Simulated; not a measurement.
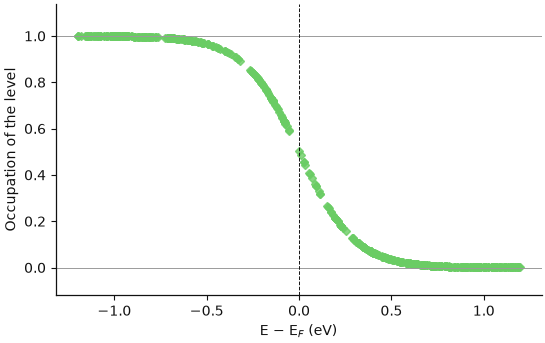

Occupations of the one-electron levels of the k mesh against their energy, from a run on VPt, space group P4/mmm (No. 123), 4 atoms in the cell, with the program.

> Name the smearing function and its width.

Fermi-Dirac smearing with a width of 0.15 eV. The occupations stay between 0 and 1 and have long exponential tails; the slope at the Fermi level is 1/(4 × width).

Timing: the run behind this (4 atoms in its input) took 28 s of wall time on one thread of Arm Neoverse V2. The host was shared, and the program was a development build.
